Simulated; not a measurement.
## P_Si in Si3N4 (P6_3/m), charge +1

How does the lattice of Si3N4 (P6_3/m) respond to P_Si at charge +1, and which states lie at the filling edge? The model is a cell of 126 host atoms with 1 Si taken out and 1 P put in.

Main program and level: unnamed code; plane-wave PAW DFT, PBEsol; relaxation and single points of a defect supercell at fixed charge in a uniform background.

## (1) The starting structure

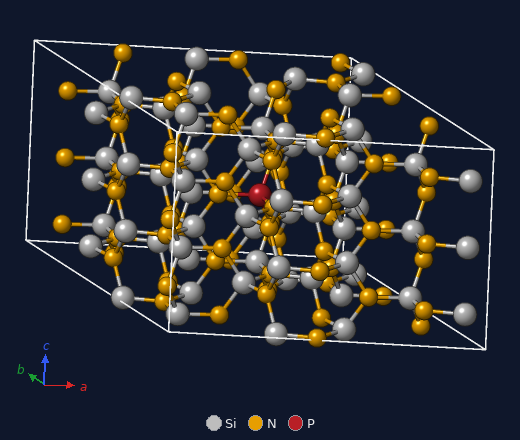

Start, viewed slightly off an axis; silicon light grey, nitrogen orange, phosphorus red. Some periodic images of atoms are drawn too.

The cell holds 126 atoms: 53 Si, 72 N and 1 P. Cell: a = 13.206 Å, b = 13.206 Å, c = 8.731 Å, α = 90.0°, β = 90.0°, γ = 120.0°. It derives from Si3N4 (space group P6_3/m). Nearest the centre at fractional (0.353, 0.473, 0.583): P44 at 0.00 Å, N62 at 1.73 Å, N113 at 1.74 Å, N71 at 1.74 Å, N67 at 1.74 Å, Si86 at 2.91 Å, Si2 at 2.91 Å, Si56 at 3.00 Å. The cell carries charge +1.

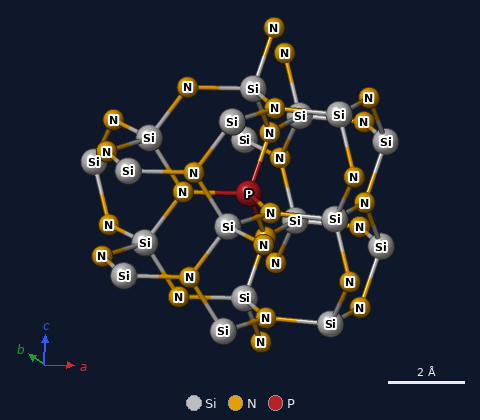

The atoms within 5 Å of the centre.

The host's dielectric constants go in as inputs: (4.29, 4.29, 4.37) for the electrons alone, (8.29, 8.29, 8.25) with the ions, from a response run on this crystal (DFPT, PBEsol) at that run's own cell.

The cell's shortest repeat is 8.7 Å.

## (2) Relaxing the atoms, PBEsol

Random displacements of about 0.05 Å break the site symmetry at the start, so that the relaxation can reach a distorted minimum if there is one. Forces are taken at one point at (¼, ¼, ¼). The cell holds 1 electron fewer than the neutral one, with a uniform background that keeps it neutral on the whole.

The input, qp1.relax/input.yaml:

```yaml
crystal:
  lattice:
    - [11.43668588, 6.60297367, 0.0]
    - [-11.43668588, 6.60297367, 0.0]
    - [0.0, 0.0, 2.91025578]
  atoms:
    - { symbol: Si, position: [0.01950046, 0.80655545, 0.75] }
    - { symbol: Si, position: [0.3528338, 0.47322211, 0.75] }
    - { symbol: Si, position: [0.68616713, 0.13988878, 0.75] }
    - { symbol: Si, position: [0.21294502, 0.01950046, 0.25] }
    - { symbol: Si, position: [0.54627835, 0.68616713, 0.25] }
    - { symbol: Si, position: [0.87961168, 0.3528338, 0.25] }
    - { symbol: Si, position: [0.13988878, 0.45372165, 0.25] }
    - { symbol: Si, position: [0.47322211, 0.12038832, 0.25] }
    - { symbol: Si, position: [0.80655545, 0.78705498, 0.25] }
    - { symbol: Si, position: [0.19344455, 0.21294502, 0.75] }
    - { symbol: Si, position: [0.52677789, 0.87961168, 0.75] }
    - { symbol: Si, position: [0.86011122, 0.54627835, 0.75] }
    - { symbol: Si, position: [0.12038832, 0.6471662, 0.75] }
    - { symbol: Si, position: [0.45372165, 0.31383287, 0.75] }
    - { symbol: Si, position: [0.78705498, 0.98049954, 0.75] }
    - { symbol: Si, position: [0.31383287, 0.86011122, 0.25] }
    - { symbol: Si, position: [0.6471662, 0.52677789, 0.25] }
    - { symbol: Si, position: [0.98049954, 0.19344455, 0.25] }
    - { symbol: "N", position: [0.0, 0.66666667, 0.75] }
    - { symbol: "N", position: [0.33333333, 0.33333333, 0.75] }
    - { symbol: "N", position: [0.66666667, 0.0, 0.75] }
    - { symbol: "N", position: [0.0, 0.33333333, 0.25] }
    - { symbol: "N", position: [0.33333333, 0.0, 0.25] }
    - { symbol: "N", position: [0.66666667, 0.66666667, 0.25] }
    - { symbol: "N", position: [0.21345843, 0.45653274, 0.75] }
    - { symbol: "N", position: [0.54679176, 0.12319941, 0.75] }
    - { symbol: "N", position: [0.8801251, 0.78986608, 0.75] }
    - { symbol: "N", position: [0.09025902, 0.8801251, 0.25] }
    - { symbol: "N", position: [0.42359235, 0.54679176, 0.25] }
    - { symbol: "N", position: [0.75692569, 0.21345843, 0.25] }
    - { symbol: "N", position: [0.12319941, 0.57640765, 0.25] }
    - { symbol: "N", position: [0.45653274, 0.24307431, 0.25] }
    - { symbol: "N", position: [0.78986608, 0.90974098, 0.25] }
    - { symbol: "N", position: [0.21013392, 0.09025902, 0.75] }
    - { symbol: "N", position: [0.54346726, 0.75692569, 0.75] }
    - { symbol: "N", position: [0.87680059, 0.42359235, 0.75] }
    - { symbol: "N", position: [0.1198749, 0.21013392, 0.25] }
    - { symbol: "N", position: [0.45320824, 0.87680059, 0.25] }
    - { symbol: "N", position: [0.78654157, 0.54346726, 0.25] }
    - { symbol: "N", position: [0.24307431, 0.78654157, 0.75] }
    - { symbol: "N", position: [0.57640765, 0.45320824, 0.75] }
    - { symbol: "N", position: [0.90974098, 0.1198749, 0.75] }
  supercell: [1, 1, 3]
  defects: [{ substitution: { at: 43, symbol: P } }]
total_charge: 1
basis:
  ecutwfc: 420
  xc_grid: 2
hamiltonian:
  xc: pbesol
  pseudopotentials: { kind: paw, paw: { folder: soft_1 }, xc_functional: pbe }
kpoints:
  mp_grid: { grid: [1, 1, 1], shift: [0.25, 0.25, 0.25] }
scf:
  occupations: { method: fixed }
  max_iter: 80
output:
  forces: true
  charged_corrections: { epsilon: [4.29, 4.29, 4.37], static_epsilon: [8.29, 8.29, 8.25] }
relax:
  f_tol: 0.02
  max_steps: 80
  random_displacement: { amplitude: 0.05, seed: 7676 }
checkpoint:
  write: "../qp1.relax.run"
  compress: false
  write_wavefunctions: true
  write_every: 100000
```

Launch:

```sh
$ dft run input.yaml --threads 8 --pin off --max-ram 22609MiB --backend cpu --events-out ev --progress --plain --runs-dir out
```

Numbers of over 12 decimals in the logs are rounded to 6 here.

The log of the run:

```text
[... repeated set-up lines and file paths are left out, and long positions are rounded to six places ...]
Engine: dft, aarch64-unknown-linux-gnu
Pseudopotentials: kind: paw
Pseudopotential: Si, paw, valence charge 4, recommended cutoff 420 eV (normal), soft_1/Si.paw
Pseudopotential: N, paw, valence charge 5, recommended cutoff 420 eV (normal), soft_1/N.paw
Pseudopotential: P, paw, valence charge 5, recommended cutoff 420 eV (normal), soft_1/P.paw
Functional definition: PBEsol
  exchange = pbesol_x
  correlation = pbesol_c
Crystal: 126 atoms, lattice volume = 1318.628 Å³
Basis set: ecut = 420 eV, 25805 PW (Γ), exchange–correlation on 180×180×120 points (8 copies of the dense FFT grid, shifted against one another)
Bands: 414, of which v1, the nominal top of the filled ones, is band 288 counted from 1 (287 counted from 0)
Symmetry: 1 space group operations
k-points: 1
Non-local potential: Si, projectors of the file, l = 0: 2, l = 1: 2, l = 2: 1
Non-local potential: N, projectors of the file, l = 0: 2, l = 1: 2, l = 2: 1
Non-local potential: P, projectors of the file, l = 0: 2, l = 1: 2, l = 2: 1
PAW form: soft (Blöchl's): semilocal exchange-correlation on the pseudo side does not see the compensation charge
PAW frozen core: Si, regenerated for the run's functional, and the local potential with it (the file was generated under x = pbe(κ = 0.804, μ = 0.219515), c = pbe(β = 0.066725))
PAW frozen core: N, regenerated for the run's functional, and the local potential with it (the file was generated under x = pbe(κ = 0.804, μ = 0.219515), c = pbe(β = 0.066725))
PAW frozen core: P, regenerated for the run's functional, and the local potential with it (the file was generated under x = pbe(κ = 0.804, μ = 0.219515), c = pbe(β = 0.066725))
PAW one-centre angular grid: Si, 110 points (default); XC on 64 Gauss nodes
PAW one-centre angular grid: N, 110 points (default); XC on 64 Gauss nodes
PAW one-centre angular grid: P, 110 points (default); XC on 64 Gauss nodes
Initial density: superposition of atomic densities (chi_scale 0.1, normalization cell, long waves kept (reshape's long-wave potential 0.07 eV rms))
Initial wavefunctions: pseudopotential atomic-orbital guess
Functional: x = pbesol(κ = 0.804, μ = 0.123457), c = pbesol(β = 0.046)
SCF iter   1: F=—  HF=-61185.166399 eV  |F-HF|=—  |Δ(HF+E_count)|=         —  Δρ=1.50e-1  dr2=3.16e2  ethr=3.10e-3  ⟨swp⟩=7.0  Hψ=1650  notcnv=0  defer=121
preconditioner: auto → Resta (q_TF=auto, 2.377 Å⁻¹)  ε∞=3.5  [insulator: Δε(μ)=6.071 eV  Ē_g=15.386 eV  n_scr=282 (ndim 8)  ℏωp=24.5 eV  f_vac=0.010  ε∞_Penn≈3.5]
SCF iter   2: F=—  HF=-61089.230152 eV  |F-HF|=—  |Δ(HF+E_count)|=    9.59e1  Δρ=4.88e-2  dr2=1.83e1  ethr=3.10e-3  ⟨swp⟩=5.0  Hψ=944  notcnv=0  defer=123
SCF iter   3: F=—  HF=-61085.763626 eV  |F-HF|=—  |Δ(HF+E_count)|=    3.47e0  Δρ=2.39e-2  dr2=4.21e0  ethr=3.10e-3  ⟨swp⟩=3.0  Hψ=429  notcnv=0  defer=123
SCF iter   4: F=—  HF=-61085.121035 eV  |F-HF|=—  |Δ(HF+E_count)|=   6.43e-1  Δρ=2.53e-3  dr2=9.15e-2  ethr=7.30e-4  ⟨swp⟩=4.0  Hψ=585  notcnv=0  defer=124
SCF iter   5: F=—  HF=-61085.147917 eV  |F-HF|=—  |Δ(HF+E_count)|=   2.69e-2  Δρ=1.56e-3  dr2=3.50e-2  ethr=1.59e-5  ⟨swp⟩=3.0  Hψ=601  notcnv=0  defer=124
SCF iter   6: F=—  HF=-61085.152916 eV  |F-HF|=—  |Δ(HF+E_count)|=   5.00e-3  Δρ=3.63e-4  dr2=2.61e-3  ethr=6.08e-6  ⟨swp⟩=3.0  Hψ=542  notcnv=0  defer=124
SCF iter   7: F=—  HF=-61085.154858 eV  |F-HF|=—  |Δ(HF+E_count)|=   1.94e-3  Δρ=1.21e-4  dr2=3.02e-4  ethr=4.52e-7  ⟨swp⟩=3.0  Hψ=875  notcnv=0  defer=124
SCF iter   8: F=—  HF=-61085.155379 eV  |F-HF|=—  |Δ(HF+E_count)|=   5.21e-4  Δρ=9.57e-5  dr2=1.19e-4  ethr=5.24e-8  ⟨swp⟩=2.0  Hψ=582  notcnv=0  defer=124
SCF iter   9: F=-61085.155392 eV  HF=-61085.155388 eV  |F-HF|=4.38e-6  |Δ(HF+E_count)|=   8.94e-6  Δρ=1.67e-5  dr2=4.08e-6  ethr=1.74e-9  ⟨swp⟩=3.0  Hψ=1504  notcnv=0
SCF 1 converged in 9 iterations: F = -61085.155392 eV  dr2 = 4.08e-6
  greatest PAW one-centre occupation: 0.795 electrons in one spin orbital (limit 2), on the N atom at site 21 (counted from 0), in its partial waves of l = 0
relax step   1: F+E_penalty+E_count = -61085.15539232 eV  Δ(F+E_penalty+E_count) = +0.000e0 eV  max|allowed force component| = 4.257e0 eV/Å  Δτ_max = 0.0000 Å  (9 SCF iters, dr2 threshold 1.00e-5 eV, accepted)
[... the SCF cycles and remarks between the steps are left out from here to the last step ...]
relax step   2: F+E_penalty+E_count = -61088.56870743 eV  Δ(F+E_penalty+E_count) = -3.413e0 eV  max|allowed force component| = 2.625e0 eV/Å  Δτ_max = 0.0464 Å  (6 SCF iters, dr2 threshold 1.00e-4 eV, accepted)
relax step   3: F+E_penalty+E_count = -61090.43329577 eV  Δ(F+E_penalty+E_count) = -1.865e0 eV  max|allowed force component| = 3.953e-1 eV/Å  Δτ_max = 0.0609 Å  (6 SCF iters, dr2 threshold 1.00e-4 eV, accepted)
relax step   4: F+E_penalty+E_count = -61090.45151134 eV  Δ(F+E_penalty+E_count) = -1.822e-2 eV  max|allowed force component| = 5.938e-2 eV/Å  Δτ_max = 0.0181 Å  (5 SCF iters, dr2 threshold 9.77e-6 eV, accepted)
SCF iter   1: F=—  HF=-61090.453575 eV  |F-HF|=—  |Δ(HF+E_count)|=         —  Δρ=2.98e-4  dr2=9.92e-4  ethr=2.75e-6  ⟨swp⟩=5.0  Hψ=794  notcnv=0  defer=124
SCF iter   2: F=—  HF=-61090.453316 eV  |F-HF|=—  |Δ(HF+E_count)|=   2.59e-4  Δρ=1.57e-4  dr2=2.71e-4  ethr=1.72e-7  ⟨swp⟩=3.0  Hψ=712  notcnv=0  defer=124
SCF iter   3: F=—  HF=-61090.453218 eV  |F-HF|=—  |Δ(HF+E_count)|=   9.76e-5  Δρ=4.20e-5  dr2=1.84e-5  ethr=4.71e-8  ⟨swp⟩=2.0  Hψ=508  notcnv=0  defer=124
SCF iter   4: F=—  HF=-61090.452420 eV  |F-HF|=—  |Δ(HF+E_count)|=   7.98e-4  Δρ=1.08e-5  dr2=1.73e-6  ethr=3.19e-9  ⟨swp⟩=2.0  Hψ=580  notcnv=0  defer=124
SCF iter   5: F=—  HF=-61090.452420 eV  |F-HF|=—  |Δ(HF+E_count)|=  3.27e-10  Δρ=3.29e-6  dr2=1.66e-7  ethr=3.00e-10  ⟨swp⟩=3.0  Hψ=796  notcnv=0  defer=124
SCF iter   6: F=-61090.452420 eV  HF=-61090.452420 eV  |F-HF|=1.11e-9  |Δ(HF+E_count)|=   3.05e-8  Δρ=1.45e-6  dr2=2.94e-8  ethr=1.74e-11  ⟨swp⟩=4.0  Hψ=1210  notcnv=0
SCF 5 converged in 6 iterations: F = -61090.452420 eV  dr2 = 2.94e-8
relax step   5: F+E_penalty+E_count = -61090.45241992 eV  Δ(F+E_penalty+E_count) = -9.086e-4 eV  max|allowed force component| = 1.848e-2 eV/Å  Δτ_max = 0.0051 Å  (6 SCF iters, accepted)
NSCF: frozen V_eff on 1 k-points
the band table was solved once a step of the walk had ended and its energy, with any forces and stress, was formed, with the checks that follow a solve (2162 applications of the Hamiltonian). They found nothing against the state; [...]
SCF converged after 6 iterations
Free energy (F): -61090.452420 eV
Harris-Foulkes:  -61090.452420 eV  (|F-HF|=1.11e-9)
Internal energy: -61090.452420 eV  (E = F + TS)
E sigma→0 (E₀):  -61090.452420 eV
Fermi energy:    7.928176 eV
--- Per-component energies (eV) ---
  E_band       = 466.919083
  E_kinetic    = 11959.062508
  E_local      = -18298.371638  (includes V_loc(G=0)·N_el)
  E_nonlocal   = 3673.602806
  E_hartree    = 6431.971852
  E_xc         = -7378.407784
  E_vxc        = -8129.742916  (∫ρ·V_xc dr)
  E_paw        = -35838.022739  (= ΣΔE_a)
  E_vpaw       = -1601.641978  (= ΣTr[D̂ρ^β])
  E_aug_tail   = 0.064496  (compensation charges beyond the density's cutoff)
  E_ewald      = -21644.093848
  E_core_change = 3.741928  (= ΣΔE_core)
  E_smearing   = -0.000000  (= −TS)
  E_closure    = 0.000000  (closes the sum)
  E_deformation_potential = 16.271939  (in the stress; not in F)
  Σ components = -61090.452420   (vs F -61090.452420, Δ=0.00e0)
--- Forces (eV/Å), atoms counted from 1 ---
  atom   1  Si     0.00121477    -0.00462902    -0.00006042
  atom   2  Si    -0.00790383    -0.00339553     0.00729506
  [... 41 atoms left out ...]
  atom  44  P     -0.01691956     0.01847954    -0.00062412
  [... 7 atoms left out ...]
  atom  52  Si     0.00041995     0.00235303    -0.00075249
  [... 3 atoms left out ...]
  atom  56  Si     0.01095054    -0.00148921    -0.00107104
  [... 5 atoms left out ...]
  atom  62  N     -0.00142267    -0.00576073     0.00062983
  [... 4 atoms left out ...]
  atom  67  N      0.00358908     0.00510695    -0.00208077
  [... 3 atoms left out ...]
  atom  71  N      0.00986460    -0.00131895     0.00498473
  [... 14 atoms left out ...]
  atom  86  Si    -0.00614850    -0.00191460    -0.00727460
  [... 2 atoms left out ...]
  atom  89  Si    -0.00109961    -0.00213605    -0.00088099
  [... 23 atoms left out ...]
  atom 113  N      0.00940425    -0.00308576    -0.00385061
  [... 13 atoms left out ...]
  max |Σ_I F_I| component: 3.85e-5 eV/Å
--- Charged-cell corrections in eV (Makov–Payne, q = +1.000 e, ε = [8.290, 8.290, 8.250]) ---
  F (periodic)     = -61090.452420  (uncorrected; the corrections below are reported, never added to it)
  E_corr1          = +0.218289  (monopole, q²α_M/2ε̄L, of the cell on which ε is isotropic)
  F Makov-Payne    = -61090.234130  (F + E_corr1; no measured alignment; for a localised charge, not one spread in a band: unchecked)
  no potential alignment in this run, which stands beside a crystal: run the host's input off dft write-host-input, and read the two finished runs by dft place-levels (neither reads a slab, a wire or a sheet, whose cell leaves a vacuum)
--- Band table (eV) ---
  k-point 0: bands = ["-10.8210", "-9.7307", "-9.5927", "-9.5042", [... 406 left out ...] "17.1278", "17.1431", "17.1532", "17.1923"]
--- Relaxed structure (5 steps of the walk, 5 accepted, 0 SCFs on fresh bases) ---
  F+E_penalty+E_count = -61090.45241992 eV   max|allowed force component| = 1.848e-2 eV/Å
  atoms:
    - { symbol: Si, position: [0.019932, 0.806745, 0.250287] }
    - { symbol: Si, position: [0.352172, 0.471171, 0.249530] }
    [... 41 atoms left out ...]
    - { symbol: P, position: [0.351863, 0.472575, 0.583328] }
    [... 7 atoms left out ...]
    - { symbol: Si, position: [0.191969, 0.212896, 0.583334] }
    [... 3 atoms left out ...]
    - { symbol: Si, position: [0.455872, 0.315363, 0.583332] }
    [... 5 atoms left out ...]
    - { symbol: N, position: [0.334138, 0.339244, 0.583346] }
    [... 4 atoms left out ...]
    - { symbol: N, position: [0.218628, 0.456898, 0.583317] }
    [... 3 atoms left out ...]
    - { symbol: N, position: [0.420654, 0.543942, 0.424768] }
    [... 14 atoms left out ...]
    - { symbol: Si, position: [0.352169, 0.471173, 0.917114] }
    [... 2 atoms left out ...]
    - { symbol: Si, position: [0.547372, 0.687307, 0.748235] }
    [... 23 atoms left out ...]
    - { symbol: N, position: [0.420666, 0.543944, 0.741878] }
    [... 13 atoms left out ...]
```

Wall time 88 s (8 threads of Arm Neoverse V2, shared host); peak memory 3.1 GiB.

Step by step:

```tsv
step	energy less that of the first step (eV)	largest force component (eV/Å)
1	0.0000	4.2573
2	-3.4133	2.6252
3	-5.2779	0.3953
4	-5.2961	0.0594
5	-5.2970	0.0185
```

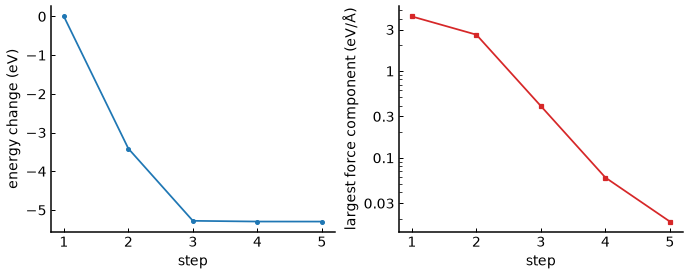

Energy and largest force along the relaxation.

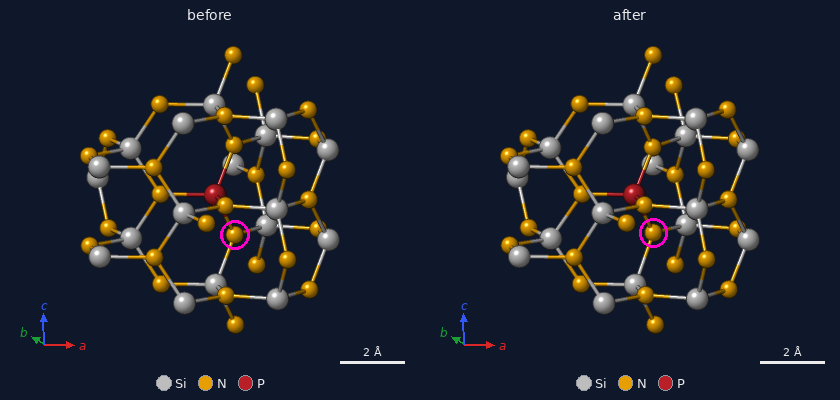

Before and after: the atoms that start within 5 Å of the centre. N71, which moves most, is ringed if it is among them.

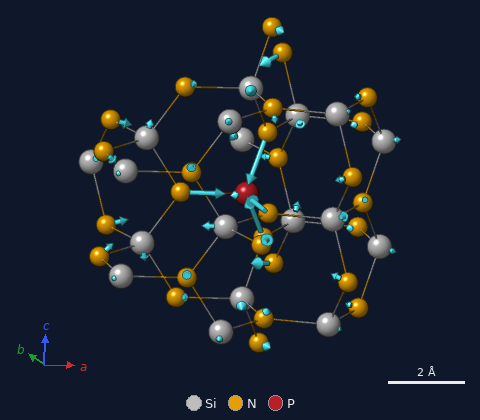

Displacements in the relaxation from the typed sites near the centre, exaggerated, the mean shift taken out; the longest in the cell stands for 0.08 Å.

The atoms that moved most (Å, from the sites as typed, ahead of the random displacement, the mean shift of all atoms taken out):

```tsv
atom	dx	dy	dz	length
N71	-0.004	-0.041	0.071	0.082
N113	-0.004	-0.041	-0.071	0.082
N62	-0.061	0.042	0.000	0.074
N67	0.052	0.034	0.000	0.062
N119	-0.007	-0.044	-0.009	0.046
N35	-0.007	-0.044	0.009	0.046
N76	-0.010	0.035	0.000	0.036
Si2	0.013	-0.021	-0.004	0.025
```

The largest force component ends at 0.0185 eV/Å, within the tolerance of 0.02 eV/Å. The energy fell by 5.30 eV, counted from the randomly displaced start.

Neighbours of P44 at the end:

```tsv
atom	distance (Å)
N62	1.656
N113	1.665
N71	1.665
N67	1.666
Si86	2.914
Si2	2.914
Si52	2.996
Si56	3.008
Si91	3.054
Si49	3.054
```

(Continued in part 2 of 2.)

[Logs are printed without paths, hosts, clocks, repeated set-up lines and the standing remarks that a program may print on its own settings, such as how far it seeks lower states.]

[Hosts, paths, dates, database ids (printed as entryN), source tags and the programs' standing remarks are cut or masked in the printed files.]

[A defect's name tells the site on which it was built; relaxed atoms can leave that site.]

[For some hosts the program warned that the k-mesh of the response run may be too coarse for force constants and the static dielectric constant; such warnings are not shown here.]
